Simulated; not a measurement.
**Al: a line through an energy map**

Aim: follow the energy of Al (P6_3/mmc, No. 194; 4 atoms in the cell) along one coordinate, lattice constant a (and b), with the other held at lattice constant c = 10.306 Å.

Method: DFT PBE+D3(BJ), scalar-relativistic, plane waves, PAW.

72 further runs of the same task are left out: 72 set aside as unsound or not needed.

### 1 The structure to begin with

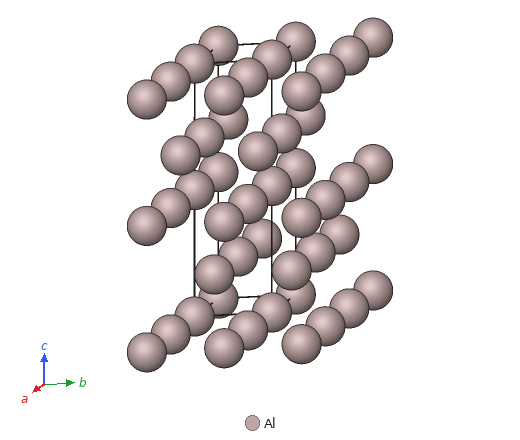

The starting structure, seen slightly off an axis (aluminium light grey). 3×2×1 cells are drawn. Atoms on the faces are drawn again on the opposite ones.

Structure file:

```xyz
4
Lattice="2.8148 0.0000 0.0000 -1.4074 2.4377 0.0000 0.0000 0.0000 9.2418" Properties=species:S:1:pos:R:3 pbc="T T T"
Al    0.0000    0.0000    0.0000
Al    0.0000    1.6251    2.3104
Al    0.0000    0.0000    4.6209
Al    1.4074    0.8126    6.9313
```

It goes back to an entry of the Materials Project, which need not be the stable form.

This cell was relaxed beforehand with the same method: volume 15.85 Å³/atom, gap on the mesh none (metal).

### 2 What is varied

The energy is mapped over the lattice constants a and c of the conventional cell.

- lattice constant a (and b): 11 values from 2.730 to 2.899 Å
- lattice constant c: 11 values from 7.911 to 10.573 Å

Nothing else is relaxed (symmetry fixes all fractional coordinates). Energies count from the relaxed crystal. Points are written as (first, second).

### 3 Grid point (2.730 Å, 10.306 Å)

Input file input.yaml:

```yaml
crystal:
  lattice:
    - [2.7303, 0.0, 0.0]
    - [-1.36515, 2.36450916, 0.0]
    - [0.0, 0.0, 10.3065]
  atoms:
    - { symbol: Al, position: [0.0, 0.0, 0.0] }
    - { symbol: Al, position: [0.3333333333, 0.6666666667, 0.25] }
    - { symbol: Al, position: [0.0, 0.0, 0.5] }
    - { symbol: Al, position: [0.6666666667, 0.3333333333, 0.75] }
basis:
  ecutwfc: 420
kpoints:
  mp_grid: { grid: [18, 18, 4] }
hamiltonian:
  xc: pbe
  dispersion: d3bj
scf:
  occupations: { method: gaussian, width: 0.15 }
output:
  forces: true
  stress: true
  eigenvalues: true
```

Run with:

```
> dft run input.yaml --threads 2 --pin off --max-ram 4096MiB --backend cpu --events-out ev --progress --plain --runs-dir out
```

The log of the run (excerpt; [...] marks lines left out):

```text
Warning: RAYON_NUM_THREADS=2 ignored (pool sized by the plan → 2); use --threads N
[...]
Pseudopotentials: kind: paw
Pseudopotential: Al, paw, valence charge 3, recommended cutoff 420 eV (normal), Al.paw
Functional definition: PBE
[...]
Crystal: 4 atoms, lattice volume = 66.537 Å³
Basis set: ecut = 420 eV, 1313 PW (Γ), exchange–correlation on 40×40×144 points (8 copies of the dense FFT grid, shifted against one another)
Bands: 10, of which v1, the nominal top of the filled ones, is band 6 counted from 1 (5 counted from 0)
Symmetry: 24 space group operations
Space group: P63/mmc (ITA 194), of the structure as read, at distance tolerance 4.1e-5 Å
k-points: 111 of 1296
[...]
SCF iter   1: F=—  HF=-2151.112534 eV  |F-HF|=—  |Δ(HF+E_count)|=         —  Δρ=1.07e-3  dr2=9.72e-4  ethr=1.77e-3  ⟨swp⟩=6.3  Hψ=8906  notcnv=0
[...]
SCF iter   6: F=-2151.112740 eV  HF=-2151.112740 eV  |F-HF|=1.42e-9  |Δ(HF+E_count)|=   4.22e-8  Δρ=1.15e-6  dr2=2.16e-9  ethr=8.33e-10  ⟨swp⟩=5.0  Hψ=4271  notcnv=0
[...]
SCF converged after 6 iterations
Free energy (F): -2151.112740 eV
[...]
E sigma→0 (E₀):  -2151.103660 eV
Entropy (-TS):   -0.018162 eV (-4.540 meV/atom)
Fermi energy:    7.789835 eV
[...]
--- Forces (eV/Å), atoms counted from 1 ---
  atom   1  Al     0.00000000    -0.00000000     0.00000000
  atom   2  Al    -0.00000000     0.00000000    -0.00000000
  atom   3  Al     0.00000000     0.00000000    -0.00000000
  atom   4  Al     0.00000000    -0.00000000     0.00000000
[...]
--- Stress (GPa, compression-positive) ---
        1.961405       0.000000       0.000000
        0.000000       1.961405      -0.000000
        0.000000      -0.000000      -8.299158
  P = ⅓ Tr σ = -1.4588 GPa (-14.588 kbar)
--- Band table (eV; the first three rows and the last of 111) ---
  k-point 0: bands = ["-3.2333", "-1.8581", "-1.8558", "1.7874", "2.6886", "8.8263", "8.8293", "17.2560", "17.6442", "20.5672"]
[...]
```

Wall time 1.2 s (2 threads of Intel Xeon 6975P-C (Granite Rapids), shared host); peak memory 0.41 GiB.

On the map this point reads 57 meV/atom.

### 4 The run at (2.747 Å, 10.306 Å)

Changes to input.yaml since step 3:

```diff
@@ -2,4 +2,4 @@
   lattice:
-    - [2.7303, 0.0, 0.0]
-    - [-1.36515, 2.36450916, 0.0]
+    - [2.7472, 0.0, 0.0]
+    - [-1.3736, 2.3791449893, 0.0]
     - [0.0, 0.0, 10.3065]
@@ -23 +23,5 @@
   eigenvalues: true
+  write_density: true
+  write_potential: true
+  elf: true
+  volumetric_format: npy
```

Run with:

```
> dft run input.yaml --threads 2 --pin off --max-ram 4096MiB --backend cpu --events-out ev --progress --plain --runs-dir out
```

The log of the run (excerpt; [...] marks lines left out):

```text
Warning: RAYON_NUM_THREADS=2 ignored (pool sized by the plan → 2); use --threads N
[...]
[... 3 set-up lines as earlier in the session ...]
[...]
Crystal: 4 atoms, lattice volume = 67.363 Å³
Basis set: ecut = 420 eV, 1313 PW (Γ), exchange–correlation on 40×40×144 points (8 copies of the dense FFT grid, shifted against one another)
Bands: 10, of which v1, the nominal top of the filled ones, is band 6 counted from 1 (5 counted from 0)
[... 2 set-up lines as earlier in the session ...]
k-points: 111 of 1296
[...]
SCF iter   1: F=—  HF=-2151.118595 eV  |F-HF|=—  |Δ(HF+E_count)|=         —  Δρ=1.02e-3  dr2=8.09e-4  ethr=1.77e-3  ⟨swp⟩=6.3  Hψ=8895  notcnv=0
[...]
SCF iter   6: F=-2151.118845 eV  HF=-2151.118845 eV  |F-HF|=6.69e-10  |Δ(HF+E_count)|=   3.90e-8  Δρ=1.17e-6  dr2=1.47e-9  ethr=8.33e-10  ⟨swp⟩=7.7  Hψ=6275  notcnv=0
[...]
SCF converged after 6 iterations
Free energy (F): -2151.118845 eV
[...]
E sigma→0 (E₀):  -2151.109838 eV
Entropy (-TS):   -0.018015 eV (-4.504 meV/atom)
Fermi energy:    7.664880 eV
[...]
--- Forces (eV/Å), atoms counted from 1 ---
  atom   1  Al     0.00000000    -0.00000000    -0.00000000
  atom   2  Al     0.00000000     0.00000000     0.00000000
  atom   3  Al    -0.00000000    -0.00000000     0.00000000
  atom   4  Al     0.00000000    -0.00000000    -0.00000000
[...]
--- Stress (GPa, compression-positive) ---
        0.417243       0.000000      -0.000000
        0.000000       0.417243       0.000000
       -0.000000       0.000000      -8.475430
  P = ⅓ Tr σ = -2.5470 GPa (-25.470 kbar)
--- Band table (eV; the first three rows and the last of 111) ---
  k-point 0: bands = ["-3.2743", "-1.8990", "-1.8958", "1.7558", "2.6402", "8.7877", "8.7909", "17.2118", "17.5924", "20.2795"]
[...]
```

It took 1.8 s on 2 threads of Intel Xeon 6975P-C (Granite Rapids), shared host; peak memory 0.42 GiB.

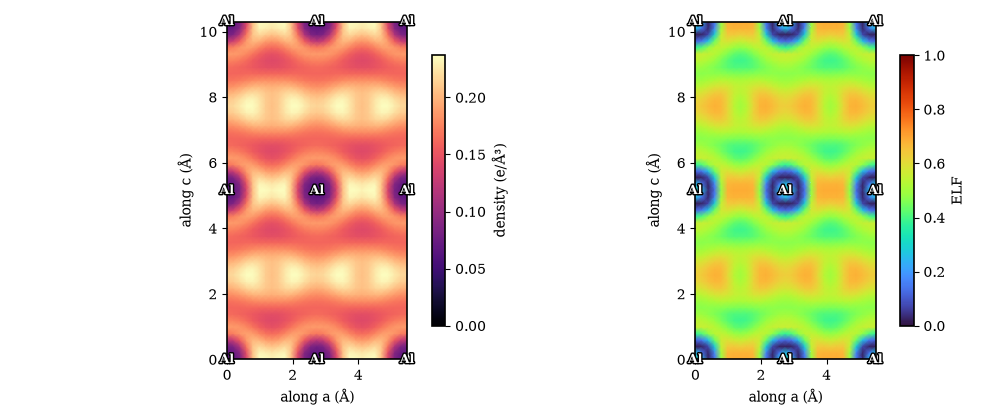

Density (left) and ELF (right) in a lattice plane of the grid's cell (edges 2.75 and 10.31 Å, at 0.000 of the third edge), which holds Al. Only atoms in the plane are labelled. Both are smooth fields of the valence electrons: close to the nuclei they are not physical.

Outside the cores ELF peaks at 0.70 on the Al–Al line, 1.1 Å from Al; 0.68 beside Al, off the lines to its neighbours, 1.0 Å from Al; 0.58 in the shell around Al, 1.0 Å from Al.

On the map this point reads 56 meV/atom.

### 5 Changing settings: accuracy medium

Changes to input.yaml since step 4:

```diff
@@ -21,7 +21,4 @@
   forces: true
+  eigenvalues: true
   stress: true
-  eigenvalues: true
-  write_density: true
-  write_potential: true
-  elf: true
-  volumetric_format: npy
+accuracy: medium
```

Run with:

```
> dft run input.yaml --threads 2 --pin off --max-ram 4096MiB --backend cpu --events-out ev --progress --plain --runs-dir out
```

The log of the run (excerpt; [...] marks lines left out):

```text
Warning: RAYON_NUM_THREADS=2 ignored (pool sized by the plan → 2); use --threads N
[...]
[... 3 set-up lines as earlier in the session ...]
[...]
Crystal: 4 atoms, lattice volume = 67.363 Å³
Basis set: ecut = 420 eV, 1313 PW (Γ), exchange–correlation on 40×40×144 points (8 copies of the dense FFT grid, shifted against one another)
Bands: 10, of which v1, the nominal top of the filled ones, is band 6 counted from 1 (5 counted from 0)
[... 2 set-up lines as earlier in the session ...]
k-points: 111 of 1296
[...]
SCF iter   1: F=—  HF=-2151.118595 eV  |F-HF|=—  |Δ(HF+E_count)|=         —  Δρ=1.02e-3  dr2=8.09e-4  ethr=1.77e-3  ⟨swp⟩=6.3  Hψ=8895  notcnv=0
[...]
SCF iter   6: F=-2151.118845 eV  HF=-2151.118845 eV  |F-HF|=6.69e-10  |Δ(HF+E_count)|=   3.90e-8  Δρ=1.17e-6  dr2=1.47e-9  ethr=8.33e-10  ⟨swp⟩=5.0  Hψ=4410  notcnv=0
[...]
SCF converged after 6 iterations
Free energy (F): -2151.118845 eV
[...]
E sigma→0 (E₀):  -2151.109838 eV
Entropy (-TS):   -0.018015 eV (-4.504 meV/atom)
Fermi energy:    7.664880 eV
[...]
--- Forces (eV/Å), atoms counted from 1 ---
  atom   1  Al     0.00000000     0.00000000    -0.00000000
  atom   2  Al     0.00000000     0.00000000     0.00000000
  atom   3  Al    -0.00000000     0.00000000     0.00000000
  atom   4  Al     0.00000000    -0.00000000    -0.00000000
[...]
--- Stress (GPa, compression-positive) ---
        0.417243       0.000000      -0.000000
        0.000000       0.417243       0.000000
       -0.000000       0.000000      -8.475430
  P = ⅓ Tr σ = -2.5470 GPa (-25.470 kbar)
--- Band table (eV; the first three rows and the last of 111) ---
  k-point 0: bands = ["-3.2743", "-1.8990", "-1.8958", "1.7558", "2.6402", "8.7877", "8.7909", "17.2118", "17.5924", "20.2795"]
[...]
```

Run time: 1.2 s. Hardware: 2 threads of Intel Xeon 6975P-C (Granite Rapids), shared host; peak memory 0.4 GiB.

```csv
run,ending,energy change,pressure (GPa),gap (eV),force (eV/Å),cycles,time
step 4,converged,0,-2.5,0.00,0.00,6,1.8 s
variant,converged,0.0 meV/atom,-2.5,0.00,0.00,6,1.2 s
```

The changed keys (accuracy) make no visible difference here (energy 0.0 meV/atom).

### 6 Point (2.764 Å, 10.306 Å)

Changes to input.yaml since step 4:

```diff
@@ -2,4 +2,4 @@
   lattice:
-    - [2.7472, 0.0, 0.0]
-    - [-1.3736, 2.3791449893, 0.0]
+    - [2.7641, 0.0, 0.0]
+    - [-1.38205, 2.3937808186, 0.0]
     - [0.0, 0.0, 10.3065]
@@ -23,5 +23 @@
   eigenvalues: true
-  write_density: true
-  write_potential: true
-  elf: true
-  volumetric_format: npy
```

Run with:

```
> dft run input.yaml --threads 2 --pin off --max-ram 4096MiB --backend cpu --events-out ev --progress --plain --runs-dir out
```

The log of the run (excerpt; [...] marks lines left out):

```text
Warning: RAYON_NUM_THREADS=2 ignored (pool sized by the plan → 2); use --threads N
[...]
[... 3 set-up lines as earlier in the session ...]
[...]
Crystal: 4 atoms, lattice volume = 68.194 Å³
Basis set: ecut = 420 eV, 1319 PW (Γ), exchange–correlation on 40×40×144 points (8 copies of the dense FFT grid, shifted against one another)
Bands: 10, of which v1, the nominal top of the filled ones, is band 6 counted from 1 (5 counted from 0)
[... 2 set-up lines as earlier in the session ...]
k-points: 111 of 1296
[...]
SCF iter   1: F=—  HF=-2151.116965 eV  |F-HF|=—  |Δ(HF+E_count)|=         —  Δρ=9.76e-4  dr2=6.84e-4  ethr=1.77e-3  ⟨swp⟩=6.3  Hψ=8876  notcnv=0
[...]
SCF iter   6: F=-2151.117246 eV  HF=-2151.117246 eV  |F-HF|=3.30e-10  |Δ(HF+E_count)|=   4.63e-8  Δρ=1.22e-6  dr2=1.21e-9  ethr=8.33e-10  ⟨swp⟩=4.9  Hψ=4285  notcnv=0
[...]
SCF converged after 6 iterations
Free energy (F): -2151.117246 eV
[...]
E sigma→0 (E₀):  -2151.107897 eV
Entropy (-TS):   -0.018698 eV (-4.674 meV/atom)
Fermi energy:    7.541296 eV
[...]
--- Forces (eV/Å), atoms counted from 1 ---
  atom   1  Al     0.00000000    -0.00000000    -0.00000000
  atom   2  Al    -0.00000000     0.00000000     0.00000000
  atom   3  Al     0.00000000     0.00000000     0.00000000
  atom   4  Al     0.00000000    -0.00000000     0.00000000
[...]
--- Stress (GPa, compression-positive) ---
       -0.998353       0.000000       0.000000
        0.000000      -0.998353       0.000000
        0.000000       0.000000      -8.665832
  P = ⅓ Tr σ = -3.5542 GPa (-35.542 kbar)
--- Band table (eV; the first three rows and the last of 111) ---
  k-point 0: bands = ["-3.3145", "-1.9390", "-1.9352", "1.7248", "2.5929", "8.7499", "8.7532", "17.1678", "17.5401", "19.9934"]
[...]
```

Run time: 1.3 s. Hardware: 2 threads of Intel Xeon 6975P-C (Granite Rapids), shared host; peak memory 0.4 GiB.

On the map this point reads 56 meV/atom.

### 7 The run at (2.781 Å, 10.306 Å)

Changes to input.yaml since step 6:

```diff
@@ -2,4 +2,4 @@
   lattice:
-    - [2.7641, 0.0, 0.0]
-    - [-1.38205, 2.3937808186, 0.0]
+    - [2.781, 0.0, 0.0]
+    - [-1.3905, 2.4084166479, 0.0]
     - [0.0, 0.0, 10.3065]
```

Run with:

```
> dft run input.yaml --threads 2 --pin off --max-ram 4096MiB --backend cpu --events-out ev --progress --plain --runs-dir out
```

The log of the run (excerpt; [...] marks lines left out):

```text
Warning: RAYON_NUM_THREADS=2 ignored (pool sized by the plan → 2); use --threads N
[...]
[... 3 set-up lines as earlier in the session ...]
[...]
Crystal: 4 atoms, lattice volume = 69.031 Å³
Basis set: ecut = 420 eV, 1331 PW (Γ), exchange–correlation on 40×40×144 points (8 copies of the dense FFT grid, shifted against one another)
Bands: 10, of which v1, the nominal top of the filled ones, is band 6 counted from 1 (5 counted from 0)
[... 2 set-up lines as earlier in the session ...]
k-points: 111 of 1296
[...]
SCF iter   1: F=—  HF=-2151.108400 eV  |F-HF|=—  |Δ(HF+E_count)|=         —  Δρ=9.41e-4  dr2=5.83e-4  ethr=1.77e-3  ⟨swp⟩=6.2  Hψ=8857  notcnv=0
[...]
SCF iter   6: F=-2151.108710 eV  HF=-2151.108710 eV  |F-HF|=2.54e-10  |Δ(HF+E_count)|=   3.85e-8  Δρ=1.50e-6  dr2=1.59e-9  ethr=8.33e-10  ⟨swp⟩=5.0  Hψ=4438  notcnv=0
[...]
SCF converged after 6 iterations
Free energy (F): -2151.108710 eV
[...]
E sigma→0 (E₀):  -2151.098922 eV
Entropy (-TS):   -0.019577 eV (-4.894 meV/atom)
Fermi energy:    7.421569 eV
[...]
--- Forces (eV/Å), atoms counted from 1 ---
  atom   1  Al     0.00000000    -0.00000000     0.00000000
  atom   2  Al     0.00000000     0.00000000     0.00000000
  atom   3  Al     0.00000000    -0.00000000     0.00000000
  atom   4  Al     0.00000000    -0.00000000     0.00000000
[...]
--- Stress (GPa, compression-positive) ---
       -2.250101       0.000000       0.000000
        0.000000      -2.250101       0.000000
        0.000000       0.000000      -8.950281
  P = ⅓ Tr σ = -4.4835 GPa (-44.835 kbar)
--- Band table (eV; the first three rows and the last of 111) ---
  k-point 0: bands = ["-3.3538", "-1.9781", "-1.9737", "1.6946", "2.5464", "8.7128", "8.7163", "17.1239", "17.4871", "19.6995"]
[...]
```

Wall time 1.2 s (2 threads of Intel Xeon 6975P-C (Granite Rapids), shared host); peak memory 0.42 GiB.

On the map this point reads 58 meV/atom.

### 8 Point (2.798 Å, 10.306 Å)

Changes to input.yaml since step 7:

```diff
@@ -2,4 +2,4 @@
   lattice:
-    - [2.781, 0.0, 0.0]
-    - [-1.3905, 2.4084166479, 0.0]
+    - [2.7979, 0.0, 0.0]
+    - [-1.39895, 2.4230524772, 0.0]
     - [0.0, 0.0, 10.3065]
```

Run with:

```
> dft run input.yaml --threads 2 --pin off --max-ram 4096MiB --backend cpu --events-out ev --progress --plain --runs-dir out
```

The log of the run (excerpt; [...] marks lines left out):

```text
[...]
SCF converged after 6 iterations
Free energy (F): -2151.093913 eV
[...]
E sigma→0 (E₀):  -2151.083900 eV
Entropy (-TS):   -0.020026 eV (-5.006 meV/atom)
Fermi energy:    7.305763 eV
[...]
--- Forces (eV/Å), atoms counted from 1 ---
  atom   1  Al     0.00000000     0.00000000     0.00000000
  atom   2  Al     0.00000000     0.00000000     0.00000000
  atom   3  Al     0.00000000     0.00000000    -0.00000000
  atom   4  Al     0.00000000    -0.00000000     0.00000000
[...]
--- Stress (GPa, compression-positive) ---
       -3.365676       0.000000       0.000000
       -0.000000      -3.365676       0.000000
        0.000000       0.000000      -9.298068
  P = ⅓ Tr σ = -5.3431 GPa (-53.431 kbar)
--- Band table (eV; the first three rows and the last of 111) ---
  k-point 0: bands = ["-3.3923", "-2.0165", "-2.0115", "1.6650", "2.5006", "8.6762", "8.6799", "17.0800", "17.4332", "19.3868"]
[...]
```

Wall time 1.4 s (2 threads of Intel Xeon 6975P-C (Granite Rapids), shared host); peak memory 0.41 GiB.

That is 62 meV/atom from the zero.

### 9 Point (2.815 Å, 10.306 Å)

Changes to input.yaml since step 8:

```diff
@@ -2,4 +2,4 @@
   lattice:
-    - [2.7979, 0.0, 0.0]
-    - [-1.39895, 2.4230524772, 0.0]
+    - [2.814778236, 0.0, 0.0]
+    - [-1.407389118, 2.4376694584, 0.0]
     - [0.0, 0.0, 10.3065]
```

Run with:

```
> dft run input.yaml --threads 2 --pin off --max-ram 4096MiB --backend cpu --events-out ev --progress --plain --runs-dir out
```

The log of the run (excerpt; [...] marks lines left out):

```text
[...]
SCF converged after 6 iterations
Free energy (F): -2151.073412 eV
[...]
E sigma→0 (E₀):  -2151.063365 eV
Entropy (-TS):   -0.020094 eV (-5.023 meV/atom)
Fermi energy:    7.192952 eV
[...]
--- Forces (eV/Å), atoms counted from 1 ---
  atom   1  Al     0.00000000     0.00000000     0.00000000
  atom   2  Al     0.00000000     0.00000000     0.00000000
  atom   3  Al     0.00000000     0.00000000     0.00000000
  atom   4  Al     0.00000000    -0.00000000     0.00000000
[...]
--- Stress (GPa, compression-positive) ---
       -4.387079       0.000000       0.000000
       -0.000000      -4.387079       0.000000
        0.000000       0.000000      -9.640221
  P = ⅓ Tr σ = -6.1381 GPa (-61.381 kbar)
--- Band table (eV; the first three rows and the last of 111) ---
  k-point 0: bands = ["-3.4301", "-2.0542", "-2.0485", "1.6361", "2.4557", "8.6402", "8.6442", "17.0363", "17.3785", "19.0763"]
[...]
```

It took 1.5 s on 2 threads of Intel Xeon 6975P-C (Granite Rapids), shared host; peak memory 0.41 GiB.

That is 67 meV/atom from the zero.

### 10 The run at (2.832 Å, 10.306 Å)

Changes to input.yaml since step 9:

```diff
@@ -2,4 +2,4 @@
   lattice:
-    - [2.814778236, 0.0, 0.0]
-    - [-1.407389118, 2.4376694584, 0.0]
+    - [2.8317, 0.0, 0.0]
+    - [-1.41585, 2.4523241359, 0.0]
     - [0.0, 0.0, 10.3065]
```

Run with:

```
> dft run input.yaml --threads 2 --pin off --max-ram 4096MiB --backend cpu --events-out ev --progress --plain --runs-dir out
```

The log of the run (excerpt; [...] marks lines left out):

```text
Warning: RAYON_NUM_THREADS=2 ignored (pool sized by the plan → 2); use --threads N
[...]
[... 3 set-up lines as earlier in the session ...]
[...]
Crystal: 4 atoms, lattice volume = 71.571 Å³
Basis set: ecut = 420 eV, 1427 PW (Γ), exchange–correlation on 40×40×144 points (8 copies of the dense FFT grid, shifted against one another)
Bands: 10, of which v1, the nominal top of the filled ones, is band 6 counted from 1 (5 counted from 0)
[... 1 set-up line as earlier in the session ...]
Space group: P63/mmc (ITA 194), of the structure as read, at distance tolerance 4.2e-5 Å
k-points: 111 of 1296
[...]
SCF iter   1: F=—  HF=-2151.047234 eV  |F-HF|=—  |Δ(HF+E_count)|=         —  Δρ=8.91e-4  dr2=4.50e-4  ethr=1.77e-3  ⟨swp⟩=6.3  Hψ=8937  notcnv=0
[...]
SCF iter   6: F=-2151.047538 eV  HF=-2151.047538 eV  |F-HF|=1.68e-9  |Δ(HF+E_count)|=   3.97e-8  Δρ=1.35e-6  dr2=2.71e-9  ethr=8.33e-10  ⟨swp⟩=5.0  Hψ=4402  notcnv=0
[...]
SCF converged after 6 iterations
Free energy (F): -2151.047538 eV
[...]
E sigma→0 (E₀):  -2151.037410 eV
Entropy (-TS):   -0.020257 eV (-5.064 meV/atom)
Fermi energy:    7.082446 eV
[...]
--- Forces (eV/Å), atoms counted from 1 ---
  atom   1  Al     0.00000000     0.00000000     0.00000000
  atom   2  Al    -0.00000000    -0.00000000     0.00000000
  atom   3  Al     0.00000000     0.00000000    -0.00000000
  atom   4  Al     0.00000000     0.00000000     0.00000000
[...]
--- Stress (GPa, compression-positive) ---
       -5.325034      -0.000000      -0.000000
       -0.000000      -5.325034       0.000000
       -0.000000       0.000000      -9.970599
  P = ⅓ Tr σ = -6.8736 GPa (-68.736 kbar)
--- Band table (eV; the first three rows and the last of 111) ---
  k-point 0: bands = ["-3.4671", "-2.0913", "-2.0847", "1.6077", "2.4117", "8.6050", "8.6092", "16.9923", "17.3229", "18.7679"]
[...]
```

It took 1.2 s on 2 threads of Intel Xeon 6975P-C (Granite Rapids), shared host; peak memory 0.42 GiB.

That is 74 meV/atom from the zero.

(Part 1 of 2 ends here.)
